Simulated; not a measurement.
# LiC+ (triplet): inputs that go wrong

4 inputs are run for LiC+ (triplet) as typed; the log has to tell whether the result can be used and what must change.

Computed with an electronic-structure code, Gaussian basis. Level: the settings change from run to run.

10 further runs of the same task are left out: 2 for a known fault of the program, 4 that didn't finish, 4 set aside as unsound or not needed. Runs told in other sessions of the task aren't counted.

### Step 1. What is computed

The geometry is a PBE0/def2-TZVP stationary point (not a proven minimum) of the parent state, kept for this charge and spin.

2 atoms, charge 1, spin multiplicity 3.

Atoms are counted from 1 here; the program's logs count them from 0.

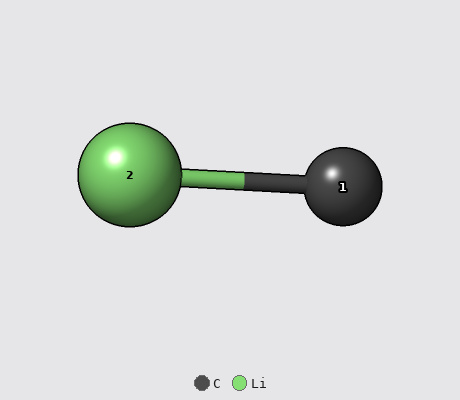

The geometry (carbon dark grey, lithium green); atoms are numbered from 1 in the order of the file.

As a file:

```xyz
2
CLi
C     0.0000    0.0000    0.0000
Li    0.0000    0.0000    2.2924
```

### Step 2. Attempt 1

The input, in.yaml:

```yaml
crystal:
  periodic: [false, false, false]
  atoms:
    - {symbol: C, position_ang: [0.000000, 0.000000, 0.000000]}
    - {symbol: Li, position_ang: [0.000000, 0.000000, 2.292400]}
basis:
  gaussian: {orbitals: def2-SVP}
total_charge: 1
magnetization: {spin_polarized: false, initial_magnetization: 2}
hamiltonian: {pseudopotentials: {relativity: none}}
correlation: {method: sc_nevpt2, electrons: valence}
```

Command:

```bash
> dft run in.yaml --threads 1 --pin off --events-out ev --progress --plain --max-ram 2393MiB
```

The program printed:

```text
Error: this correlation method needs an active space: name one as the reference
```

Run time: 0.03 s. Hardware: 1 thread of Arm Neoverse V1, shared host.

Diagnosis: The run was refused. This method needs an active space and has none. To mend it, add an active_space block.

### Step 3. Attempt 2

The input, in.yaml:

```yaml
crystal:
  periodic: [false, false, false]
  atoms:
    - {symbol: C, position_ang: [0.000000, 0.000000, 0.000000]}
    - {symbol: Li, position_ang: [0.000000, 0.000000, 2.292400]}
basis:
  gaussian: {orbitals: 6-31G}
total_charge: 1
magnetization: {spin_polarized: false, initial_magnetization: 2}
correlation: {active_space: {window: {electrons: 4, orbitals: 4}, states: [{multiplicity: 3, weights: [0]}]}}
```

Launched as before.

The program printed:

```text
Error: set 0 asks for 1 states and needs as many positive weights; it has [0.0]
```

Wall time 0.03 s (1 thread of Arm Neoverse V1, shared host).

**Diagnosis.** The run was refused. The list of states asked for (weights, spin or count) can't be met. To mend it, mend what the message names.

### Step 4. Attempt 3

The input, in.yaml:

```yaml
crystal:
  periodic: [false, false, false]
  atoms:
    - {symbol: C, position_ang: [0.000000, 0.000000, 0.000000]}
    - {symbol: Li, position_ang: [0.000000, 0.000000, 2.292400]}
basis:
  gaussian: {orbitals: aug-cc-pVTZ}
total_charge: 1
magnetization: {spin_polarized: false, initial_magnetization: 2}
correlation: {method: fci, electrons: all}
scf: {lower_state_search: full}
```

Launched as before.

The program printed:

```text
Functional definition: HF
  name "HF"
  cite "Fock, Z. Phys. 61, 126 (1930) doi:10.1007/BF01340294"
  parent pbe
  exchange = exact_x
  correlation = 0
981 factors; integrals over basis functions are off by at most 1.4e-7 eV
mean field evaluation 1: about -1222.5319 eV, gradient 1.0e1 eV
mean field evaluation 2: about -1222.5324 eV, gradient 1.0e1 eV
mean field evaluation 4: about -1222.9056 eV, gradient 9.0e-1 eV
mean field evaluation 8: about -1222.9200 eV, gradient 8.1e-2 eV
mean field evaluation 16: about -1222.9208 eV, gradient 2.0e-2 eV
mean field evaluation 32: about -1222.3006 eV, gradient 4.8e-1 eV
mean field evaluation 64: about -1222.8057 eV, gradient 4.7e0 eV
mean field evaluation 96: about -1222.9152 eV, gradient 4.5e-1 eV
mean field -1222.92020807 eV, -44.9414887215 hartree, gradient 5.4e-6 eV, S^2 2.000000; 12 other end points of the search recorded, 0 dependent functions left out
mean field evaluation 128: about -1222.6229 eV, gradient 4.5e0 eV
reference -1222.92020807 eV, -44.9414887215 hartree; 5, 3 occupied and 87, 89 virtual orbitals, 981 factors
Error: with vectors over 1951865040441 determinants and the model space of their search the run needs 183975.66 GiB of the host's memory, and 2.33 GiB are given
refused for memory
```

Wall time 7.5 s (1 thread of Arm Neoverse V1, shared host); peak memory 0.5 GiB.

What is wrong: The run was refused for memory. The method is too large for the memory allowed. Fix: freeze cores, shrink the basis or take a lower level.

### Step 5. Attempt 4

The input, in.yaml:

```yaml
crystal:
  periodic: [false, false, false]
  atoms:
    - {symbol: C, position_ang: [0.000000, 0.000000, 0.000000]}
    - {symbol: Li, position_ang: [0.000000, 0.000000, 2.292400]}
basis:
  gaussian: {orbitals: def2-TZVP, fitting: {mean_field: def2-universal-jkfit}}
total_charge: 1
magnetization: {spin_polarized: false, initial_magnetization: 3}
correlation: {method: ccsdt, electrons: outside_noble_gas, diis_vectors: 2}
scf: {lower_state_search: light}
```

Same command.

The program printed:

```text
Error: a molecule whose nuclei and cores have a total charge of 9 cannot have a net charge of 1 together with 3 unpaired electrons
```

Run time: 0.03 s. Hardware: 1 thread of Arm Neoverse V1, shared host.

Diagnosis: The run was refused. The number of unpaired electrons doesn't fit the electron count. Cure: make charge and initial_magnetization agree.

### Step 6. How the runs ended

```tsv
attempt	level	ended	cause	time
1	'sc_nevpt2'/def2-SVP	refused	this method needs an active space and has none	0.03 s
2	CASSCF(4,4)/6-31G	refused	the list of states asked for (weights, spin or count) can't be met	0.03 s
3	FCI/aug-cc-pVTZ	out of memory	the method is too large for the memory allowed	7.5 s
4	CCSDT on ROHF/def2-TZVP	refused	the number of unpaired electrons doesn't fit the electron count	0.03 s
```

3 refused, 1 out of memory.
